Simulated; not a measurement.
# F2GeH6O8Si2: a spread of methods and bases

How do the results and run time of F2GeH6O8Si2 respond when the settings are drawn wide?

Program: an electronic-structure code, Gaussian basis. Level of theory: the settings change from run to run. These are calculated values, not measurements.

### Step 1. The molecule

An earlier PBE0-D4 in a triple-zeta def2 set relaxation fixed the geometry.

SMILES `O[Si](O)(O)[O][Ge]([F])([F])[O][Si](O)(O)O`, 19 atoms, charge 0, spin multiplicity 1.

Atoms are counted from 1 here; the program's logs count them from 0.

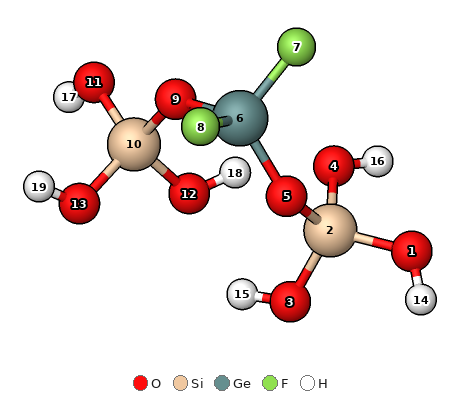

The structure; oxygen red, silicon light orange, germanium teal, fluorine green, hydrogen white; atoms are numbered from 1 in the order of the file.

### Step 2. BHLYP/aug-pcseg-2

Options: D4 dispersion.

Input file in.yaml:

```yaml
crystal:
  periodic: [false, false, false]
  atoms:
    - {symbol: O, position_ang: [-1.069361, -1.105316, -3.300931]}
    - {symbol: Si, position_ang: [-0.368375, -0.751530, -1.883746]}
    - {symbol: O, position_ang: [1.217078, -1.062603, -2.002174]}
    - {symbol: O, position_ang: [-1.115242, -1.640198, -0.714405]}
    - {symbol: O, position_ang: [-0.605925, 0.805193, -1.450756]}
    - {symbol: Ge, position_ang: [-1.260651, 1.633923, -0.085970]}
    - {symbol: F, position_ang: [-2.949982, 1.434446, 0.001137]}
    - {symbol: F, position_ang: [-0.988419, 3.299711, -0.314635]}
    - {symbol: O, position_ang: [-0.572995, 1.144943, 1.419517]}
    - {symbol: Si, position_ang: [0.776882, 0.347408, 1.879473]}
    - {symbol: O, position_ang: [0.505192, 0.041478, 3.453242]}
    - {symbol: O, position_ang: [1.022831, -0.983568, 0.970510]}
    - {symbol: O, position_ang: [2.129430, 1.210552, 1.611328]}
    - {symbol: H, position_ang: [-0.534206, -1.038505, -4.092759]}
    - {symbol: H, position_ang: [1.718234, -0.945733, -1.186960]}
    - {symbol: H, position_ang: [-1.587224, -2.423984, -1.000749]}
    - {symbol: H, position_ang: [1.154775, -0.491595, 3.913556]}
    - {symbol: H, position_ang: [0.240011, -1.499771, 0.731705]}
    - {symbol: H, position_ang: [2.246149, 2.020648, 2.109021]}
basis:
  gaussian: {orbitals: aug-pcseg-2}
hamiltonian: {xc: {name: BHLYP}, dispersion: d4}
output: {forces: true}
```

Started as:

```bash
> dft run in.yaml --threads 11 --pin off --events-out ev --progress --plain --max-ram 174080MiB --backend cuda --devices 0, --max-vram 75GiB
```

The program printed:

```text
Functional definition: BHLYP
  name "BHLYP"
  cite "Becke, J. Chem. Phys. 98, 1372 (1993) doi:10.1063/1.464304"
  cite "Becke, Phys. Rev. A 38, 3098 (1988) doi:10.1103/PhysRevA.38.3098"
  cite "Lee, Yang & Parr, Phys. Rev. B 37, 785 (1988) doi:10.1103/PhysRevB.37.785"
  parameter a = 0.5
  exchange = (1 - a)*b88_x + a*exact_x
  correlation = lyp_c
3729 factors; their error is unknown
mean field evaluation 1: about -94174.0384 eV, gradient 1.3e2 eV
mean field evaluation 2: about -94168.7713 eV, gradient 1.4e2 eV
mean field evaluation 4: about -94197.8219 eV, gradient 2.6e0 eV
mean field evaluation 8: about -94197.8332 eV, gradient 1.5e-1 eV
mean field evaluation 16: about -94198.7104 eV, gradient 3.9e-3 eV
mean field -94198.71038649 eV, -3461.7387565244 hartree, gradient 3.0e-5 eV, S^2 0.000000; 0 other end points of the search recorded, 0 dependent functions left out
the calculation of the forces begins
reference -94198.71068894 eV, -3461.7387676391 hartree; 74, 74 occupied and 683, 683 virtual orbitals, 3729 factors
Total energy: -94199.60165436 eV, -3461.7715100145 hartree
Atom 0 at    -1.069361    -1.105316    -3.300931 Å, force     0.554964     0.148924    -0.082316 eV/Å
Atom 1 at    -0.368375    -0.751530    -1.883746 Å, force    -0.018725     0.016750    -0.115655 eV/Å
Atom 2 at     1.217078    -1.062603    -2.002174 Å, force    -0.182162     0.182549     0.611836 eV/Å
Atom 3 at    -1.115242    -1.640198    -0.714405 Å, force    -0.039279    -0.234969    -0.498201 eV/Å
Atom 4 at    -0.605925     0.805193    -1.450756 Å, force    -0.111651    -0.291891     0.292826 eV/Å
Atom 5 at    -1.260651     1.633923    -0.085970 Å, force    -0.169341     0.242313    -0.008932 eV/Å
Atom 6 at    -2.949982     1.434446     0.001137 Å, force     0.470893     0.051404    -0.035842 eV/Å
Atom 7 at    -0.988419     3.299711    -0.314635 Å, force    -0.080457    -0.452819     0.066415 eV/Å
Atom 8 at    -0.572995     1.144943     1.419517 Å, force     0.277953    -0.137107    -0.361993 eV/Å
Atom 9 at     0.776882     0.347408     1.879473 Å, force    -0.005778    -0.028674     0.050048 eV/Å
Atom 10 at     0.505192     0.041478     3.453242 Å, force     0.559756    -0.279757    -0.185831 eV/Å
Atom 11 at     1.022831    -0.983568     0.970510 Å, force    -0.673595     0.075458     0.087369 eV/Å
Atom 12 at     2.129430     1.210552     1.611328 Å, force    -0.355085     0.295654     0.427587 eV/Å
Atom 13 at    -0.534206    -1.038505    -4.092759 Å, force    -0.350340    -0.058124     0.414552 eV/Å
Atom 14 at     1.718234    -0.945733    -1.186960 Å, force    -0.233239    -0.103198    -0.513589 eV/Å
Atom 15 at    -1.587224    -2.423984    -1.000749 Å, force     0.248433     0.447507     0.209799 eV/Å
Atom 16 at     1.154775    -0.491595     3.913556 Å, force    -0.409784     0.310463    -0.198754 eV/Å
Atom 17 at     0.240011    -1.499771     0.731705 Å, force     0.523010     0.265801     0.156615 eV/Å
Atom 18 at     2.246149     2.020648     2.109021 Å, force    -0.005572    -0.450282    -0.315933 eV/Å
Dipole moment:     0.382312    -0.534962     0.133494 e Å
```

Wall time 4.3 s (1 × H100 with 11 threads of AMD EPYC 7R13, shared host); peak host memory 1.9 GiB.

Largest force 0.683 eV/Å, dipole 3.22 D.

### Step 3. r2SCAN50/def2-mTZVPP

Options: charge +1, multiplicity 2, D3(BJ) with three-body dispersion.

in.yaml: that of step 2 with these lines changed.

```diff
@@ -23,4 +23,5 @@
 basis:
-  gaussian: {orbitals: aug-pcseg-2}
-hamiltonian: {xc: {name: BHLYP}, dispersion: d4}
-output: {forces: true}
+  gaussian: {orbitals: def2-mTZVPP}
+total_charge: 1
+magnetization: {spin_polarized: true, initial_magnetization: 1}
+hamiltonian: {xc: {name: r2SCAN50}, dispersion: d3bjatm}
```

Same command.

The program printed:

```text
Functional definition: r2SCAN50
  name "r2SCAN50"
  cite "Bursch, Neugebauer, Ehlert & Grimme, J. Chem. Phys. 156, 134105 (2022) doi:10.1063/5.0086040"
  cite "Furness, Kaplan, Ning, Perdew & Sun, J. Phys. Chem. Lett. 11, 8208 (2020) doi:10.1021/acs.jpclett.0c02405"
  cite "Furness, Kaplan, Ning, Perdew & Sun, J. Phys. Chem. Lett. 11, 9248 (2020) doi:10.1021/acs.jpclett.0c03077"
  parent r2scan
  parameter a = 0.5
  parameter k0 = 0.174
  parameter k1 = 0.065
  parameter a1 = 4.9479
  exchange = (1 - a)*r2scan_x(k0 = k0, k1 = k1, a1 = a1) + a*exact_x
  correlation = r2scan_c
3186 factors; their error is unknown
mean field evaluation 1: about -94152.9246 eV, gradient 8.6e1 eV
mean field evaluation 2: about -94146.4823 eV, gradient 9.4e1 eV
mean field evaluation 4: about -94174.1716 eV, gradient 6.9e0 eV
mean field evaluation 8: about -94174.4414 eV, gradient 2.7e-1 eV
mean field evaluation 16: about -94174.4488 eV, gradient 1.2e-1 eV
mean field evaluation 32: about -94175.2618 eV, gradient 1.2e-5 eV
mean field evaluation 64: about -94175.1931 eV, gradient 2.7e0 eV
mean field evaluation 96: about -94175.2118 eV, gradient 6.0e-1 eV
mean field -94175.31131370 eV, -3460.8788564597 hartree, gradient 3.0e-6 eV, S^2 0.764820; 13 other end points of the search recorded, 0 dependent functions left out
reference -94175.31132086 eV, -3460.8788567230 hartree; 74, 73 occupied and 286, 287 virtual orbitals, 3186 factors
Total energy: -94175.54623037 eV, -3460.8874894881 hartree
```

Run time: 15 s. Hardware: 1 × H100 with 11 threads of AMD EPYC 7R13, shared host; peak host memory 1.3 GiB.

⟨S²⟩ 0.765.

### Step 4. PBE/ANO-RCC-VTZP

This run has D3(BJ) with three-body dispersion.

in.yaml: that of step 3 with these lines changed.

```diff
@@ -23,5 +23,3 @@
 basis:
-  gaussian: {orbitals: def2-mTZVPP}
-total_charge: 1
-magnetization: {spin_polarized: true, initial_magnetization: 1}
-hamiltonian: {xc: {name: r2SCAN50}, dispersion: d3bjatm}
+  gaussian: {orbitals: ANO-RCC-VTZP}
+hamiltonian: {xc: {name: PBE}, dispersion: d3bjatm}
```

Same command.

The program printed:

```text
Functional definition: PBE
  name "PBE"
  cite "Perdew, Burke & Ernzerhof, Phys. Rev. Lett. 77, 3865 (1996) doi:10.1103/PhysRevLett.77.3865"
  parent pbe
  parameter kappa = 0.804
  parameter beta = 0.06672455060314922
  exchange = pbe_x(kappa = kappa, mu = beta*pi^2/3)
  correlation = pbe_c(beta = beta)
3613 factors; their error is unknown
mean field evaluation 1: about -94769.3903 eV, gradient 1.7e2 eV
mean field evaluation 2: about -94627.9617 eV, gradient 3.2e2 eV
mean field evaluation 4: about -94812.1407 eV, gradient 2.5e1 eV
mean field evaluation 8: about -94812.9388 eV, gradient 2.5e-1 eV
mean field evaluation 16: about -94812.8357 eV, gradient 4.5e-3 eV
mean field -94812.83567043 eV, -3484.3074444400 hartree, gradient 3.7e-5 eV, S^2 0.000000; 0 other end points of the search recorded, 0 dependent functions left out
reference -94812.83577750 eV, -3484.3074483750 hartree; 74, 74 occupied and 421, 421 virtual orbitals, 3613 factors
Total energy: -94813.40116441 eV, -3484.3282259607 hartree
Relativity: scalar
```

Run time: 4.2 s. Hardware: 1 × H100 with 11 threads of AMD EPYC 7R13, shared host; peak host memory 1.5 GiB.

### Step 5. r2SCAN50/STO-3G

Options: high accuracy.

in.yaml: that of step 4 with these lines changed.

```diff
@@ -23,3 +23,5 @@
 basis:
-  gaussian: {orbitals: ANO-RCC-VTZP}
-hamiltonian: {xc: {name: PBE}, dispersion: d3bjatm}
+  gaussian: {orbitals: STO-3G}
+hamiltonian: {xc: {name: r2SCAN50}}
+accuracy: high
+output: {forces: true}
```

Started as:

```bash
> dft run in.yaml --threads 11 --pin off --events-out ev --progress --plain --max-ram 174080MiB --backend cpu
```

The program printed:

```text
Functional definition: r2SCAN50
  name "r2SCAN50"
  cite "Bursch, Neugebauer, Ehlert & Grimme, J. Chem. Phys. 156, 134105 (2022) doi:10.1063/5.0086040"
  cite "Furness, Kaplan, Ning, Perdew & Sun, J. Phys. Chem. Lett. 11, 8208 (2020) doi:10.1021/acs.jpclett.0c02405"
  cite "Furness, Kaplan, Ning, Perdew & Sun, J. Phys. Chem. Lett. 11, 9248 (2020) doi:10.1021/acs.jpclett.0c03077"
  parent r2scan
  parameter a = 0.5
  parameter k0 = 0.174
  parameter k1 = 0.065
  parameter a1 = 4.9479
  exchange = (1 - a)*r2scan_x(k0 = k0, k1 = k1, a1 = a1) + a*exact_x
  correlation = r2scan_c
2139 factors; integrals over basis functions are off by at most 4.0e-8 eV
mean field evaluation 1: about -93030.2364 eV, gradient 5.1e1 eV
mean field evaluation 2: about -93037.8128 eV, gradient 2.1e1 eV
mean field evaluation 4: about -93039.2119 eV, gradient 6.3e-1 eV
mean field evaluation 8: about -93039.3862 eV, gradient 2.7e-2 eV
mean field evaluation 16: about -93039.3862 eV, gradient 5.4e-6 eV
mean field -93039.38619560 eV, -3419.1343783275 hartree, gradient 7.3e-8 eV, S^2 0.000000; 0 other end points of the search recorded, 0 dependent functions left out
the calculation of the forces begins
reference -93039.38619602 eV, -3419.1343783426 hartree; 74, 74 occupied and 18, 18 virtual orbitals, 2139 factors
Total energy: -93039.38619602 eV, -3419.1343783426 hartree
Atom 0 at    -1.069361    -1.105316    -3.300931 Å, force    -1.910442    -0.538253     0.702963 eV/Å
Atom 1 at    -0.368375    -0.751530    -1.883746 Å, force    -0.255721     0.931275     0.679479 eV/Å
Atom 2 at     1.217078    -1.062603    -2.002174 Å, force     0.301265    -0.527337    -1.748664 eV/Å
Atom 3 at    -1.115242    -1.640198    -0.714405 Å, force     0.991756     1.483197     1.698460 eV/Å
Atom 4 at    -0.605925     0.805193    -1.450756 Å, force    -0.723048     0.872552     1.559055 eV/Å
Atom 5 at    -1.260651     1.633923    -0.085970 Å, force     1.075453    -1.236970     0.111725 eV/Å
Atom 6 at    -2.949982     1.434446     0.001137 Å, force     1.039278     0.098357    -0.027747 eV/Å
Atom 7 at    -0.988419     3.299711    -0.314635 Å, force    -0.131805    -1.028984     0.123943 eV/Å
Atom 8 at    -0.572995     1.144943     1.419517 Å, force    -0.829254     0.608602    -1.708928 eV/Å
Atom 9 at     0.776882     0.347408     1.879473 Å, force    -1.069650     0.436907    -0.215423 eV/Å
Atom 10 at     0.505192     0.041478     3.453242 Å, force    -1.881336     1.119054     0.163342 eV/Å
Atom 11 at     1.022831    -0.983568     0.970510 Å, force     1.824878     0.057599    -0.678090 eV/Å
Atom 12 at     2.129430     1.210552     1.611328 Å, force     0.867965    -1.420834    -1.573570 eV/Å
Atom 13 at    -0.534206    -1.038505    -4.092759 Å, force     1.385606     0.285089    -1.123208 eV/Å
Atom 14 at     1.718234    -0.945733    -1.186960 Å, force     0.389599     0.257917     1.622042 eV/Å
Atom 15 at    -1.587224    -2.423984    -1.000749 Å, force    -0.700070    -1.312759    -0.941156 eV/Å
Atom 16 at     1.154775    -0.491595     3.913556 Å, force     1.512211    -1.050892     0.420110 eV/Å
Atom 17 at     0.240011    -1.499771     0.731705 Å, force    -1.618746    -0.430665    -0.263989 eV/Å
Atom 18 at     2.246149     2.020648     2.109021 Å, force    -0.267938     1.396146     1.199658 eV/Å
Dipole moment:     0.223613    -0.324832     0.077128 e Å
```

Run time: 5.5 s. Hardware: 11 threads of AMD EPYC 7R13, shared host; peak memory 0.82 GiB.

Largest force 2.463 eV/Å, dipole 1.93 D.

### Step 6. HSE06/aug-cc-pVDZ

Set apart from the defaults: multiplicity 3, a grid of angular degree 11, D4 dispersion.

in.yaml: that of step 5 with these lines changed.

```diff
@@ -23,5 +23,5 @@
 basis:
-  gaussian: {orbitals: STO-3G}
-hamiltonian: {xc: {name: r2SCAN50}}
-accuracy: high
+  gaussian: {orbitals: aug-cc-pVDZ, final_grid: {core_spheres: 5, valence_spheres: 4, degree: 11}}
+magnetization: {spin_polarized: true, initial_magnetization: 2}
+hamiltonian: {xc: {name: HSE06}, dispersion: d4}
 output: {forces: true}
```

Started as:

```bash
> dft run in.yaml --threads 11 --pin off --events-out ev --progress --plain --max-ram 174080MiB --backend cuda --devices 0, --max-vram 75GiB
```

The program printed:

```text
Functional definition: HSE06
  name "HSE06"
  cite "Heyd, Scuseria & Ernzerhof, J. Chem. Phys. 118, 8207 (2003) doi:10.1063/1.1564060"
  cite "Krukau, Vydrov, Izmaylov & Scuseria, J. Chem. Phys. 125, 224106 (2006) doi:10.1063/1.2404663"
  cite "Heyd & Scuseria, J. Chem. Phys. 120, 7274 (2004) doi:10.1063/1.1668634"
  cite "Ernzerhof & Perdew, J. Chem. Phys. 109, 3313 (1998) doi:10.1063/1.476928"
  cite "Perdew, Burke & Ernzerhof, Phys. Rev. Lett. 77, 3865 (1996) doi:10.1103/PhysRevLett.77.3865"
  parent pbe
  parameter a = 0.25
  parameter omega = 0.11/bohr
  # The whole range is PBE's own exchange, as in plane waves. The composition of these papers is wPBEh.
  exchange = pbe_x - a*pbe_x_sr(omega) + a*exact_x_sr(omega)
  correlation = pbe_c
3363 factors; their error is unknown
303 factors; integrals over basis functions are off by at most 3.8e-7 eV
mean field evaluation 1: about -94123.0674 eV, gradient 9.3e1 eV
mean field evaluation 2: about -94070.7688 eV, gradient 1.5e2 eV
mean field evaluation 4: about -94147.6885 eV, gradient 2.9e1 eV
mean field evaluation 8: about -94151.9839 eV, gradient 9.0e0 eV
mean field evaluation 16: about -94152.6285 eV, gradient 5.4e-1 eV
mean field evaluation 32: about -94153.0191 eV, gradient 2.3e-5 eV
mean field evaluation 64: about -94151.0224 eV, gradient 7.0e0 eV
mean field evaluation 96: about -94152.9887 eV, gradient 5.5e-1 eV
mean field evaluation 128: about -94153.0030 eV, gradient 2.7e-6 eV
mean field -94153.01910397 eV, -3460.0596328624 hartree, gradient 2.9e-6 eV, S^2 2.006039; 10 other end points of the search recorded, 0 dependent functions left out
the calculation of the forces begins
reference -94153.01920409 eV, -3460.0596365417 hartree; 75, 73 occupied and 299, 301 virtual orbitals, 3363 factors
Total energy: -94153.58967312 eV, -3460.0806008918 hartree
Atom 0 at    -1.069361    -1.105316    -3.300931 Å, force    -0.647186    -0.472028    -0.868049 eV/Å
Atom 1 at    -0.368375    -0.751530    -1.883746 Å, force    -0.709943    -0.504460     0.329239 eV/Å
Atom 2 at     1.217078    -1.062603    -2.002174 Å, force     1.416902    -0.276834    -0.517534 eV/Å
Atom 3 at    -1.115242    -1.640198    -0.714405 Å, force    -0.175275    -0.283015     0.648948 eV/Å
Atom 4 at    -0.605925     0.805193    -1.450756 Å, force     1.192857    -0.234253    -2.757395 eV/Å
Atom 5 at    -1.260651     1.633923    -0.085970 Å, force    -1.037545     1.529898     0.378159 eV/Å
Atom 6 at    -2.949982     1.434446     0.001137 Å, force    -1.853271    -0.282558     0.070874 eV/Å
Atom 7 at    -0.988419     3.299711    -0.314635 Å, force     0.276872     1.622863    -0.305945 eV/Å
Atom 8 at    -0.572995     1.144943     1.419517 Å, force     0.143035    -0.021722     2.593644 eV/Å
Atom 9 at     0.776882     0.347408     1.879473 Å, force    -0.370891    -0.271773    -0.038241 eV/Å
Atom 10 at     0.505192     0.041478     3.453242 Å, force    -0.546341     0.041021     1.094322 eV/Å
Atom 11 at     1.022831    -0.983568     0.970510 Å, force     0.782103    -1.205743    -0.701023 eV/Å
Atom 12 at     2.129430     1.210552     1.611328 Å, force     1.322458     0.334261    -0.446299 eV/Å
Atom 13 at    -0.534206    -1.038505    -4.092759 Å, force     0.116675     0.116576    -0.374428 eV/Å
Atom 14 at     1.718234    -0.945733    -1.186960 Å, force     0.318135     0.102174     0.403101 eV/Å
Atom 15 at    -1.587224    -2.423984    -1.000749 Å, force    -0.228198    -0.391835    -0.058856 eV/Å
Atom 16 at     1.154775    -0.491595     3.913556 Å, force     0.347419    -0.380528     0.313164 eV/Å
Atom 17 at     0.240011    -1.499771     0.731705 Å, force    -0.285675     0.173601     0.027579 eV/Å
Atom 18 at     2.246149     2.020648     2.109021 Å, force    -0.062132     0.404353     0.208740 eV/Å
Dipole moment:     0.742641    -0.837382     0.067709 e Å
```

Wall time 18 s (1 × H100 with 11 threads of AMD EPYC 7R13, shared host); peak host memory 1.6 GiB.

Largest force 3.013 eV/Å, dipole 5.39 D, ⟨S²⟩ 2.006.

### Step 7. RPBE/def2-TZVPD

This run has charge -1, multiplicity 2, finite nuclei, high accuracy.

in.yaml: that of step 6 with these lines changed.

```diff
@@ -23,5 +23,7 @@
 basis:
-  gaussian: {orbitals: aug-cc-pVDZ, final_grid: {core_spheres: 5, valence_spheres: 4, degree: 11}}
-magnetization: {spin_polarized: true, initial_magnetization: 2}
-hamiltonian: {xc: {name: HSE06}, dispersion: d4}
+  gaussian: {orbitals: def2-TZVPD, nuclear_model: gaussian}
+total_charge: -1
+magnetization: {spin_polarized: true, initial_magnetization: 1}
+hamiltonian: {xc: {name: RPBE}}
+accuracy: high
 output: {forces: true}
```

The command is unchanged.

The program printed:

```text
Functional definition: RPBE
  name "RPBE"
  cite "Hammer, Hansen & Nørskov, Phys. Rev. B 59, 7413 (1999) doi:10.1103/PhysRevB.59.7413"
  cite "Perdew, Burke & Ernzerhof, Phys. Rev. Lett. 77, 3865 (1996) doi:10.1103/PhysRevLett.77.3865"
  parameter kappa = 0.804
  parameter beta = 0.06672455060314922
  exchange = rpbe_x(kappa = kappa, mu = beta*pi^2/3)
  correlation = pbe_c(beta = beta)
9463 factors; integrals over basis functions are off by at most 3.1e-8 eV
mean field evaluation 1: about -94167.4370 eV, gradient 1.0e2 eV
mean field evaluation 2: about -94040.3440 eV, gradient 2.1e2 eV
mean field evaluation 4: about -94198.6646 eV, gradient 1.9e1 eV
mean field evaluation 8: about -94200.0136 eV, gradient 2.4e-1 eV
mean field evaluation 16: about -94200.0106 eV, gradient 4.1e-3 eV
mean field evaluation 32: about -94200.0106 eV, gradient 1.7e-7 eV
mean field -94200.01064078 eV, -3461.7865399882 hartree, gradient 7.8e-8 eV, S^2 0.750241; 6 other end points of the search recorded, 0 dependent functions left out
the calculation of the forces begins
reference -94200.01064581 eV, -3461.7865401729 hartree; 75, 74 occupied and 519, 520 virtual orbitals, 9463 factors
Total energy: -94200.01064581 eV, -3461.7865401729 hartree
Atom 0 at    -1.069361    -1.105316    -3.300931 Å, force    -0.983706    -0.418727    -0.560658 eV/Å
Atom 1 at    -0.368375    -0.751530    -1.883746 Å, force    -0.147013     0.411500     0.323927 eV/Å
Atom 2 at     1.217078    -1.062603    -2.002174 Å, force     0.953336    -0.412254    -0.778357 eV/Å
Atom 3 at    -1.115242    -1.640198    -0.714405 Å, force    -0.171242    -0.031980     0.825223 eV/Å
Atom 4 at    -0.605925     0.805193    -1.450756 Å, force     0.522677     0.044853    -1.288973 eV/Å
Atom 5 at    -1.260651     1.633923    -0.085970 Å, force     0.426915    -0.499769     0.071795 eV/Å
Atom 6 at    -2.949982     1.434446     0.001137 Å, force    -2.069102    -0.156799     0.113566 eV/Å
Atom 7 at    -0.988419     3.299711    -0.314635 Å, force     0.270230     2.040158    -0.290934 eV/Å
Atom 8 at    -0.572995     1.144943     1.419517 Å, force    -0.099200     0.009348     1.342908 eV/Å
Atom 9 at     0.776882     0.347408     1.879473 Å, force    -0.387376     0.148525    -0.146728 eV/Å
Atom 10 at     0.505192     0.041478     3.453242 Å, force    -0.782147     0.235847     0.844340 eV/Å
Atom 11 at     1.022831    -0.983568     0.970510 Å, force     0.873651    -0.593910    -0.234065 eV/Å
Atom 12 at     2.129430     1.210552     1.611328 Å, force     1.064312    -0.052042    -0.587995 eV/Å
Atom 13 at    -0.534206    -1.038505    -4.092759 Å, force     0.450257     0.064060    -0.628330 eV/Å
Atom 14 at     1.718234    -0.945733    -1.186960 Å, force     0.259536     0.089183     0.516023 eV/Å
Atom 15 at    -1.587224    -2.423984    -1.000749 Å, force    -0.375305    -0.695067    -0.242044 eV/Å
Atom 16 at     1.154775    -0.491595     3.913556 Å, force     0.632280    -0.496902     0.416622 eV/Å
Atom 17 at     0.240011    -1.499771     0.731705 Å, force    -0.473183    -0.288661    -0.098887 eV/Å
Atom 18 at     2.246149     2.020648     2.109021 Å, force     0.035080     0.602637     0.402567 eV/Å
Dipole moment:     0.031476    -0.053683    -0.111510 e Å
```

Wall time 15 s (1 × H100 with 11 threads of AMD EPYC 7R13, shared host); peak host memory 2.5 GiB.

Largest force 2.078 eV/Å, ⟨S²⟩ 0.750.

(Continued in part 2 of 2.)
